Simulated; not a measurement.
# CrAuS2: what the electrons do

Space group R-3m; spin-polarised. Net moment 3.0 μB in the 4-atom cell of the calculation; other magnetic orders weren't tried. The cell comes from a database of computed structures, not from a measurement.

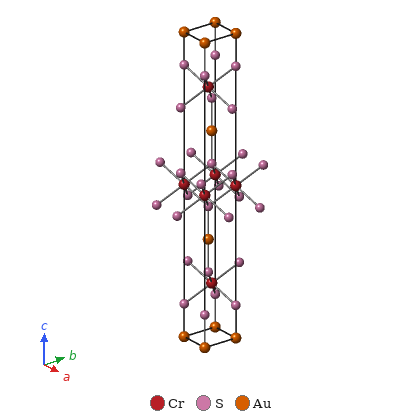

The conventional cell.

```
Cr S Au
1.0
     3.54124    0.00000    0.00000
    -1.77062    3.06681    0.00000
     0.00000    0.00000   21.32410
Cr S Au
3 6 3
Cartesian
  1.7706 1.0223 17.7700
  0.0000 0.0000 10.6620
  0.0000 2.0445 3.5541
  0.0000 0.0000 19.0279
  1.7706 1.0223 4.8118
  0.0000 2.0445 11.9200
  1.7706 1.0223 9.4041
  0.0000 2.0445 16.5123
  0.0000 0.0000 2.2962
  1.7706 1.0223 7.1080
  0.0000 2.0445 14.2161
  0.0000 0.0000 0.0000
```

Computed with an electronic-structure code, DFT PBE, scalar-relativistic, plane waves, PAW.

Core electrons are frozen (PAW), so the maps are meaningful between the atoms, not at the nuclei.

### 1. Bonding charge

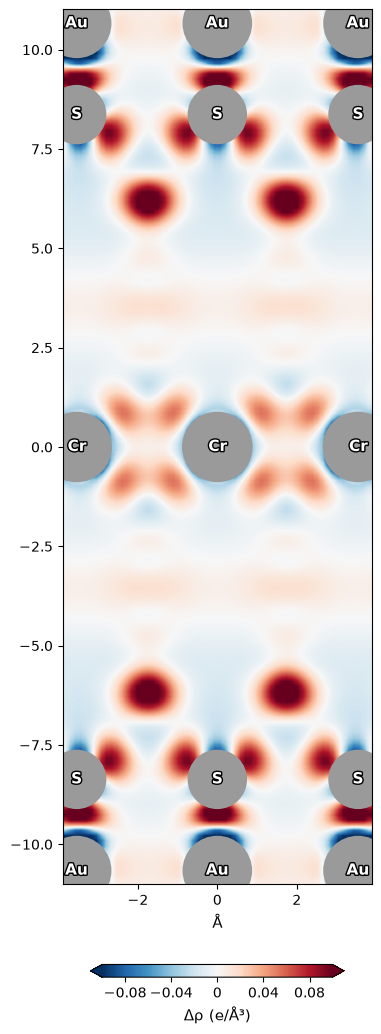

Density of the crystal less the sum of free-atom densities: a map on the (100) plane of the conventional cell, with grey discs over the atomic cores. Cores are masked to 0.9 Å (Cr), 0.7 Å (S) and 0.9 Å (Au).

**Where does charge go when the atoms form this crystal?**

Au–S (2.30 Å): Δρ is +0.08 e/Å³ at the midpoint. Cr–S (2.40 Å): Δρ is +0.11 e/Å³ at the midpoint (this contact isn't in the plane drawn). Over the whole cell, outside the masked cores, the largest gain, 0.16 e/Å³, lies 0.9 Å from a sulfur nucleus, and the largest loss lies at the edge of the masked core of Au. The rearranged charge, half the integral of |Δρ|, is about 0.22 e an atom. Bader charges: Cr +1.30, S −0.73 and Au +0.16 e.

### 2. One group of states

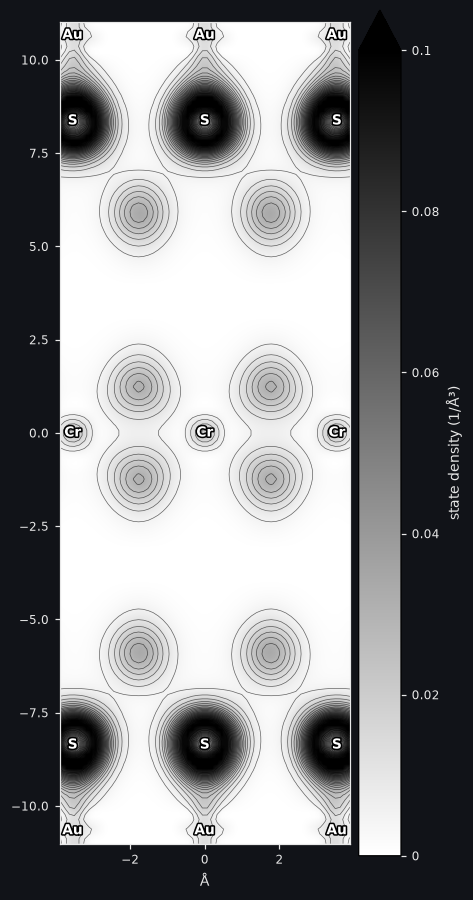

Density of the Kohn–Sham states from −14.4 to −12.4 eV about the valence-band maximum (a separate group of bands (semicore or deep states)), scaled to one electron a cell: a map on the (010) plane of the conventional cell.

**Describe these states.**

Projected on a minimal set of atomic orbitals (Löwdin), they are S 3s (80 %). In space (atomic cells sized by Bader volumes) the density divides as S about 90 %, Au little and Cr little. The group holds 4 electrons when full, in the cell of the calculation (4 atoms).

### 3. Change of volume

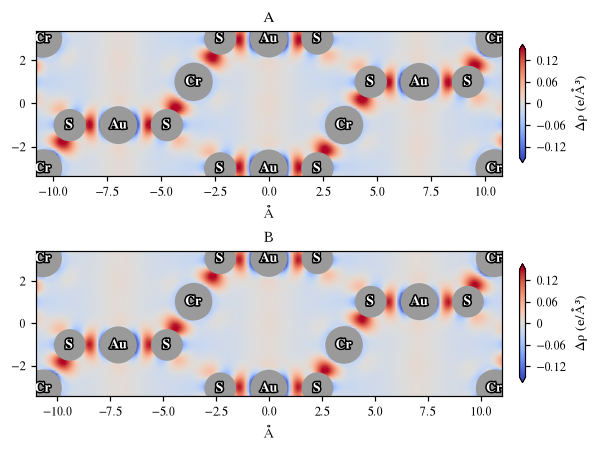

CrAuS2: deformation density on the (110) plane of the conventional cell at two volumes, with the same fractional coordinates and one colour scale. Grey discs cover the cores. Panel A has 94 % of the volume of panel B.

**What changes between the database cell and the scaled one?**

From B to A, Au–S goes from 2.30 to 2.25 Å, and Δρ at its midpoint from +0.079 to +0.084 e/Å³.
From B to A, Cr–S goes from 2.40 to 2.35 Å, and Δρ at its midpoint from +0.106 to +0.113 e/Å³.
The pressure is 0.8 GPa in B and 7.6 GPa in A.
Bader charges in B: Cr +1.30, S −0.73 and Au +0.16 e; in A: Cr +1.28, S −0.72 and Au +0.15 e.
The rearranged charge is 0.22 e an atom in B and 0.22 e in A.
The net moment is 3.00 μB a cell in B and 3.00 μB in A.
The scaled cell isn't relaxed: forces reach 0.3 eV/Å.

### 4. Moving an atom

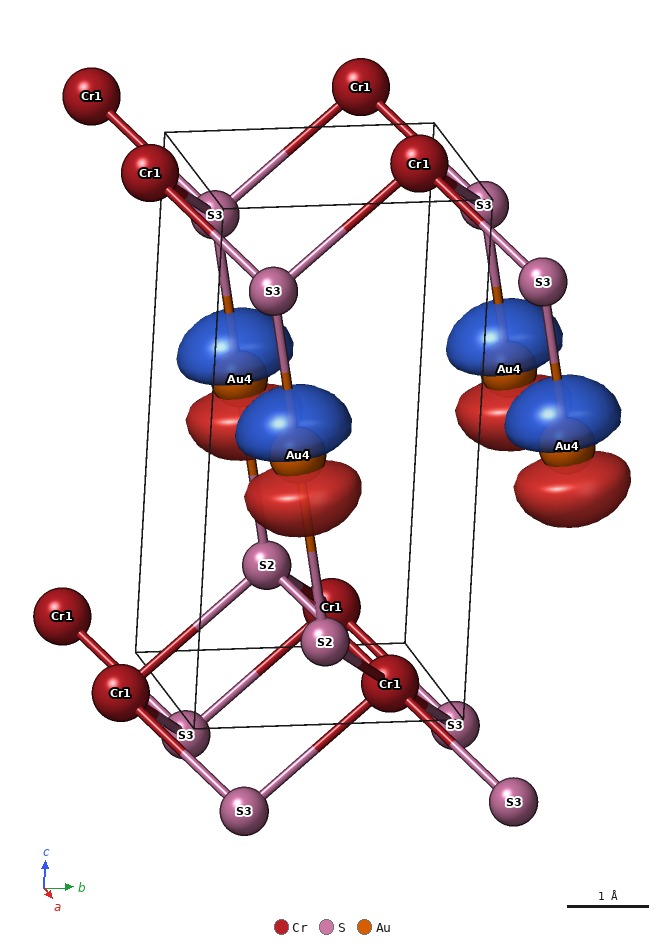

CrAuS2: one atom of the 4-atom cell (and its periodic copies) was moved a little. Density after less density before, blue at +0.8 and red at −0.8 e/Å³, seen slightly off an axis; cell a = 3.54 Å, b = 3.54 Å, c = 7.40 Å, α = 76.15°, β = 76.15°, γ = 60.00°. The lobes lie largely inside the PAW sphere, where the density is a smoothed one.

**Find the displaced atom and its direction.**

Au4 moved towards the blue lobe, upwards in the picture. In the run the shift was 0.15 Å roughly along [−1 0 2] in the axes of the cell drawn.

**How much does the computed force on the atom change?**

The force on it changes by 3.00 eV/Å along the move, against it: a stiffness of about 20 eV/Å² for this sublattice shift.

### 5. Putting it together

Charge passes from Cr (Pauling electronegativity 1.66, the largest loss an atom) to S (2.58, the largest gain), the direction that the scale predicts; the Bader charges fall short of whole formal charges, as they usually do. The two pressures give a mean stiffness −ΔP/Δln V of about 111 GPa over this range, with the atoms held at their fractional positions.

Cost: 4 timed runs behind this (inputs of 4 atoms) took 25 s to 1.7 min of wall time each, on 2 threads of Intel Xeon Platinum 8259CL (Skylake/Cascade Lake). Launch command: `dft run input.yaml --threads 2 --pin off --max-ram 4096MiB --backend cpu --events-out ev --progress --plain --runs-dir out`. The hosts were shared with other jobs. The program was a development build.
